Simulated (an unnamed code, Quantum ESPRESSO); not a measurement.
## NaI (Fm-3m): third-order response

Which lines does NaI (Fm-3m) show in Raman and infrared spectra?

Calculated with Quantum ESPRESSO 8.0 development, patched; DFT LDA, scalar-relativistic, plane waves, PseudoDojo norm-conserving pseudopotentials.

## 1. Starting point

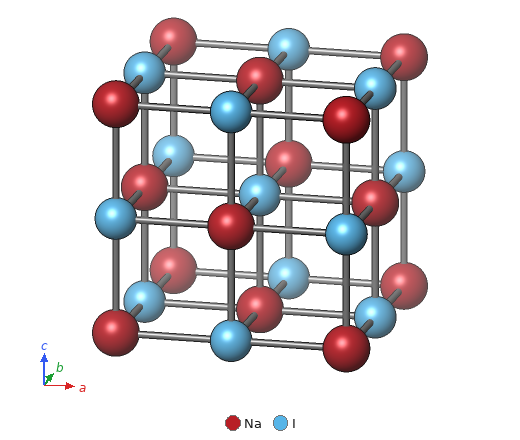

The starting structure, seen slightly off an axis (sodium red, iodine blue). This picture shows the conventional cell, with its axes. Some periodic images of atoms are drawn too.

## 2. A first look

A cheap run with smearing and empty bands tells whether the crystal has a gap, which decides between fixed occupations and smearing later on.

Contents of probe.in:

```
&CONTROL
  calculation = 'scf'
  prefix      = 'x'
  outdir      = './tmp'
  pseudo_dir  = './pseudo'
  tprnfor     = .true.
  tstress     = .true.
  verbosity   = 'high'
/
&SYSTEM
  ibrav       = 2
  celldm(1)   = 12.23181926
  nat         = 2
  ntyp        = 2
  ecutwfc     = 88.0
  occupations = 'smearing'
  smearing    = 'gaussian'
  degauss     = 0.01
/
&ELECTRONS
  conv_thr         = 1.0d-07
  mixing_beta      = 0.7
  electron_maxstep = 100
/
ATOMIC_SPECIES
 Na     22.9898  Na.upf
 I     126.9045  I.upf
ATOMIC_POSITIONS crystal
 Na     0.000000000   0.000000000   0.000000000
 I      0.500000000   0.500000000   0.500000000
K_POINTS automatic
 6 6 6 0 0 0
```

The run is started by

```sh
> OMP_NUM_THREADS=1 mpirun -n 2 pw.x -nk 2 -in probe.in > probe.out
```

The log of the run:

```text
[banners, grids, parts of the stress and lines that vanish by symmetry left out]
Program PWSCF v.8.0dev
     bravais-lattice index     =            2
     lattice parameter (alat)  =      12.2318  a.u.
[...]
kinetic-energy cutoff     =      88.0000  Ry
     charge density cutoff     =     352.0000  Ry
     scf convergence threshold =      1.0E-07
[...]
Exchange-correlation= SLA-PW-NOGX-NOGC
                           (   1   4   0   0   0   0   0)
[...]
48 Sym. Ops., with inversion, found
[...]
(     0          1          0      )
                  (     0          0          1      )
[...]
(  0.0000000  1.0000000  0.0000000 )
                  (  0.0000000  0.0000000  1.0000000 )
[...]
(     1          0         -1      )
                  (     0          0         -1      )
[...]
(  0.0000000 -1.0000000  0.0000000 )
[...]
(     0          1         -1      )
                  (     0          1          0      )
[...]
( -1.0000000  0.0000000  0.0000000 )
                  (  0.0000000  1.0000000  0.0000000 )
[...]
number of k points=    16  Gaussian smearing, width (Ry)=  0.0100
[...]
End of self-consistent calculation
[...]
the Fermi energy is     4.0233 ev
!    total energy              =    -117.44288913 Ry
[...]
convergence has been achieved in   5 iterations
[...]
atom    1 type  1   force =     0.00000000    0.00000000    0.00000000
     atom    2 type  2   force =    -0.00000000    0.00000000   -0.00000000
[...]
Total force =     0.000000     Total SCF correction =     0.000000
[...]
total   stress  (Ry/bohr**3)                   (kbar)     P=      -16.30
[...]
XML data file, charge density, pseudopotentials, collected wavefunctions

   JOB DONE.
```

Elapsed: 3.8 s, on 2 MPI ranks of AMD EPYC 9R45 (Zen 5), shared host.

Numbers from this step:

```yaml
volume_per_atom: 33.90 Å³
pressure: -1.630 GPa
gap_on_the_k_mesh: 3.329 eV
```

A gap of 3.3 eV opens on this mesh, so the crystal is taken as an insulator; the start stands at -1.6 GPa.

## 3. Relaxation

The relaxation runs at a cutoff a fifth above that of the response, since stress converges more slowly with the basis than frequencies do. Forces and stress are brought to rest with tight thresholds.

Contents of relax.in:

```
&CONTROL
  calculation   = 'vc-relax'
  prefix        = 'x'
  outdir        = './tmp'
  pseudo_dir    = './pseudo'
  tprnfor       = .true.
  tstress       = .true.
  forc_conv_thr = 2.0d-05
  etot_conv_thr = 1.0d-07
  nstep         = 40
/
&SYSTEM
  ibrav       = 2
  celldm(1)   = 12.23181926
  nat         = 2
  ntyp        = 2
  ecutwfc     = 106
  occupations = 'fixed'
  nbnd        = 10
/
&ELECTRONS
  conv_thr         = 1.0d-11
  mixing_beta      = 0.7
  electron_maxstep = 100
/
&IONS
/
&CELL
  press_conv_thr = 0.2
/
ATOMIC_SPECIES
 Na     22.9898  Na.upf
 I     126.9045  I.upf
ATOMIC_POSITIONS crystal
 Na     0.000000000   0.000000000   0.000000000
 I      0.500000000   0.500000000   0.500000000
K_POINTS automatic
 6 6 6 0 0 0
```

The run is started by

```sh
> OMP_NUM_THREADS=1 mpirun -n 2 pw.x -nk 2 -in relax.in > relax.out
```

The log of the run:

```text
[banners, grids, parts of the stress and lines that vanish by symmetry left out]
[banner, memory and clock lines left out]
Program PWSCF v.8.0dev

[...]
kinetic-energy cutoff     =     106.0000  Ry
     charge density cutoff     =     424.0000  Ry
     scf convergence threshold =      1.0E-11
[...]
energy convergence thresh.=      1.0E-07
     force convergence thresh. =      2.0E-05
     press convergence thresh. =      2.0E-01
     Exchange-correlation= SLA-PW-NOGX-NOGC
                           (   1   4   0   0   0   0   0)
[...]
48 Sym. Ops., with inversion, found
[...]
number of k points=    16
[...]
End of self-consistent calculation
[...]
highest occupied, lowest unoccupied level (ev):     1.5407    4.8700
!    total energy              =    -117.44292294 Ry
[...]
convergence has been achieved in  10 iterations
[...]
atom    1 type  1   force =     0.00000000   -0.00000000   -0.00000000
     atom    2 type  2   force =     0.00000000    0.00000000    0.00000000
     Total force =     0.000000     Total SCF correction =     0.000000
[...]
total   stress  (Ry/bohr**3)                   (kbar)     P=      -16.13
[...]
number of bfgs steps    =   0
[...]
CELL_PARAMETERS (alat= 12.23181926)
[...]
ATOMIC_POSITIONS (crystal)
Na              -0.0000000000       -0.0000000000        0.0000000000
I                0.5000000000        0.5000000000        0.5000000000
[...]
New effective cutoffs (rho, wfc):  425.57  106.56
[...]
End of self-consistent calculation
[...]
highest occupied, lowest unoccupied level (ev):     1.6061    4.9568
!    total energy              =    -117.44332114 Ry
[...]
convergence has been achieved in   7 iterations
[...]
atom    1 type  1   force =    -0.00000000   -0.00000000   -0.00000000
     atom    2 type  2   force =     0.00000000    0.00000000    0.00000000
     Total force =     0.000000     Total SCF correction =     0.000000
[...]
total   stress  (Ry/bohr**3)                   (kbar)     P=      -15.08
[...]
number of bfgs steps    =   1
[...]
WARNING: bfgs curvature condition failed, Theta= 0.860
[...]
CELL_PARAMETERS (alat= 12.23181926)
[...]
ATOMIC_POSITIONS (crystal)
Na               0.0000000000       -0.0000000000        0.0000000000
I                0.5000000000        0.5000000000        0.5000000000
[...]
New effective cutoffs (rho, wfc):  429.10  107.45
[...]
End of self-consistent calculation
[...]
highest occupied, lowest unoccupied level (ev):     1.7058    5.0894
!    total energy              =    -117.44386284 Ry
[...]
convergence has been achieved in   8 iterations
[...]
atom    1 type  1   force =     0.00000000    0.00000000    0.00000000
     atom    2 type  2   force =     0.00000000    0.00000000   -0.00000000
     Total force =     0.000000     Total SCF correction =     0.000000
[...]
total   stress  (Ry/bohr**3)                   (kbar)     P=      -13.41
[...]
number of bfgs steps    =   2
[...]
CELL_PARAMETERS (alat= 12.23181926)
[...]
ATOMIC_POSITIONS (crystal)
[...]
New effective cutoffs (rho, wfc):  434.48  108.79
[...]
End of self-consistent calculation
[...]
convergence has been achieved in   8 iterations
[...]
atom    1 type  1   force =     0.00000000    0.00000000    0.00000000
     atom    2 type  2   force =     0.00000000    0.00000000    0.00000000
     Total force =     0.000000     Total SCF correction =     0.000000
[...]
total   stress  (Ry/bohr**3)                   (kbar)     P=       -5.99
[...]
number of bfgs steps    =   4
[...]
CELL_PARAMETERS (alat= 12.23181926)
[...]
ATOMIC_POSITIONS (crystal)
[...]
New effective cutoffs (rho, wfc):  453.22  113.48
[...]
highest occupied, lowest unoccupied level (ev):     2.4078    6.0304
!    total energy              =    -117.44551477 Ry
[...]
convergence has been achieved in   8 iterations
[...]
atom    1 type  1   force =     0.00000000    0.00000000    0.00000000
     atom    2 type  2   force =     0.00000000   -0.00000000    0.00000000
     Total force =     0.000000     Total SCF correction =     0.000000
[...]
total   stress  (Ry/bohr**3)                   (kbar)     P=        0.80
[...]
number of bfgs steps    =   5
[...]
CELL_PARAMETERS (alat= 12.23181926)
[...]
ATOMIC_POSITIONS (crystal)
[...]
New effective cutoffs (rho, wfc):  451.98  113.18
[...]
highest occupied, lowest unoccupied level (ev):     2.3710    5.9808
!    total energy              =    -117.44551910 Ry
[...]
convergence has been achieved in   7 iterations
[...]
atom    1 type  1   force =    -0.00000000    0.00000000   -0.00000000
     atom    2 type  2   force =     0.00000000   -0.00000000    0.00000000
     Total force =     0.000000     Total SCF correction =     0.000000
[...]
total   stress  (Ry/bohr**3)                   (kbar)     P=       -0.05
[...]
number of bfgs steps    =   6
[...]
CELL_PARAMETERS (alat= 12.23181926)
[...]
ATOMIC_POSITIONS (crystal)
[...]
New effective cutoffs (rho, wfc):  452.05  113.19
[...]
End of self-consistent calculation
[...]
highest occupied, lowest unoccupied level (ev):     2.3731    5.9836
!    total energy              =    -117.44551912 Ry
[...]
convergence has been achieved in   4 iterations
[...]
atom    1 type  1   force =     0.00000000    0.00000000    0.00000000
     atom    2 type  2   force =     0.00000000    0.00000000   -0.00000000
     Total force =     0.000000     Total SCF correction =     0.000000
[...]
total   stress  (Ry/bohr**3)                   (kbar)     P=       -0.00
[...]
bfgs converged in   8 scf cycles and   7 bfgs steps
[...]
End of BFGS Geometry Optimization
     Final enthalpy           =    -117.4455191171 Ry
     File ./tmp/x.bfgs deleted, as requested
[...]
CELL_PARAMETERS (alat= 12.23181926)
[...]
ATOMIC_POSITIONS (crystal)
Na              -0.0000000000        0.0000000000       -0.0000000000
I                0.5000000000        0.5000000000        0.5000000000
[...]
Final scf calculation at the relaxed structure.
[...]
kinetic-energy cutoff     =     106.0000  Ry
     charge density cutoff     =     424.0000  Ry
     scf convergence threshold =      1.0E-13
[...]
press convergence thresh. =      2.0E-01
     Exchange-correlation= SLA-PW-NOGX-NOGC
                           (   1   4   0   0   0   0   0)
[...]
48 Sym. Ops., with inversion, found
[...]
number of k points=    16
[...]
End of self-consistent calculation
[...]
highest occupied, lowest unoccupied level (ev):     2.3731    5.9836
!    total energy              =    -117.44551582 Ry
[...]
convergence has been achieved in  10 iterations
[...]
atom    1 type  1   force =    -0.00000000   -0.00000000    0.00000000
     atom    2 type  2   force =     0.00000000    0.00000000    0.00000000
     Total force =     0.000000     Total SCF correction =     0.000000
[...]
total   stress  (Ry/bohr**3)                   (kbar)     P=        0.01
[...]
XML data file, charge density, pseudopotentials, collected wavefunctions
```

It took 34 s on 2 MPI ranks.

Step by step:

```tsv
step	energy less that of the first step (eV)	largest force (eV/Å)	pressure (GPa)	volume (Å³)
1	0.0000	0.0000	-1.61	67.80
2	-0.0054	0.0000	-1.51	67.24
3	-0.0128	0.0000	-1.34	66.41
4	-0.0220	0.0000	-1.07	65.18
5	-0.0316	0.0000	-0.60	63.37
6	-0.0353	0.0000	0.08	61.18
7	-0.0353	0.0000	-0.01	61.43
8	-0.0353	0.0000	0.00	61.42
9	-0.0353	0.0000	0.00	61.42
```

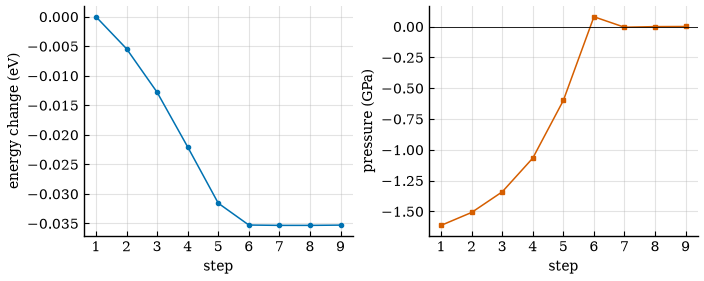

Energy and pressure along the relaxation.

```tsv
conventional cell, symmetrised	before	after	change
a (Å)	6.473	6.263	-3.2 %
b (Å)	6.473	6.263	-3.2 %
c (Å)	6.473	6.263	-3.2 %
volume (Å³/atom)	33.90	30.71	-9.4 %
```

Final coordinates:

```xyz
2
Lattice="-3.1315 0.0000 3.1315 0.0000 3.1315 3.1315 -3.1315 3.1315 0.0000" Properties=species:S:1:pos:R:3 pbc="T T T"
Na    0.0000    0.0000    0.0000
I    -3.1315    3.1315    3.1315
```

The last row of the table of steps is pw.x's closing run on a basis chosen anew for the final cell, so its energy can jump.

Read from the output:

```yaml
volume_per_atom: 30.71 Å³
pressure: 0.001 GPa
gap_on_the_k_mesh: 3.611 eV
```

The volume changes by -9.4 % from the cell with which this run began.

## 4. Self-consistent run for the response

Perturbation theory inherits every error of the wavefunctions, so the threshold is set near the limit of the arithmetic. With a gap, occupations are fixed, which also allows the response to an electric field.

Contents of scf.in:

```
&CONTROL
  calculation = 'scf'
  prefix      = 'x'
  outdir      = './tmp'
  pseudo_dir  = './pseudo'
  tprnfor     = .true.
  tstress     = .true.
/
&SYSTEM
  ibrav       = 2
  celldm(1)   = 11.83552062
  nat         = 2
  ntyp        = 2
  ecutwfc     = 88.0
  occupations = 'fixed'
  nbnd        = 10
/
&ELECTRONS
  conv_thr         = 1.0d-12
  mixing_beta      = 0.7
  electron_maxstep = 100
/
ATOMIC_SPECIES
 Na     22.9898  Na.upf
 I     126.9045  I.upf
ATOMIC_POSITIONS crystal
 Na     0.000000000   0.000000000   0.000000000
 I      0.500000000   0.500000000   0.500000000
K_POINTS automatic
 6 6 6 0 0 0
```

The run is started by

```sh
> OMP_NUM_THREADS=1 mpirun -n 2 pw.x -nk 2 -in scf.in > scf.out
```

The log of the run:

```text
[banners, grids, parts of the stress and lines that vanish by symmetry left out]
[banner, memory and clock lines left out]
Program PWSCF v.8.0dev

[...]
kinetic-energy cutoff     =      88.0000  Ry
     charge density cutoff     =     352.0000  Ry
     scf convergence threshold =      1.0E-12
[...]
Exchange-correlation= SLA-PW-NOGX-NOGC
                           (   1   4   0   0   0   0   0)
[...]
48 Sym. Ops., with inversion, found
[...]
number of k points=    16
[...]
End of self-consistent calculation
[...]
highest occupied, lowest unoccupied level (ev):     2.3731    5.9836
!    total energy              =    -117.44548180 Ry
[...]
convergence has been achieved in  10 iterations
[...]
atom    1 type  1   force =     0.00000000   -0.00000000    0.00000000
     atom    2 type  2   force =     0.00000000    0.00000000    0.00000000
     Total force =     0.000000     Total SCF correction =     0.000000
[...]
total   stress  (Ry/bohr**3)                   (kbar)     P=       -0.03
[...]
XML data file, charge density, pseudopotentials, collected wavefunctions
```

Elapsed: 4.5 s, on 2 MPI ranks; 8.5 s of CPU time.

This step gave:

| Property | Result |
| --- | --- |
| pressure | -0.003000 GPa |

The cell stands at -0.0030 GPa, close enough for phonons.

[end of part 1 of 3]

[Host names and launcher messages were left out of these logs when they were recorded.]

[Logs are printed without paths, hosts, clocks, repeated set-up lines and the standing remarks that a program may print on its own settings, such as how far it seeks lower states.]

[Hosts, paths, dates, database ids (printed as entryN), source tags and the programs' standing remarks are cut or masked in the printed files.]
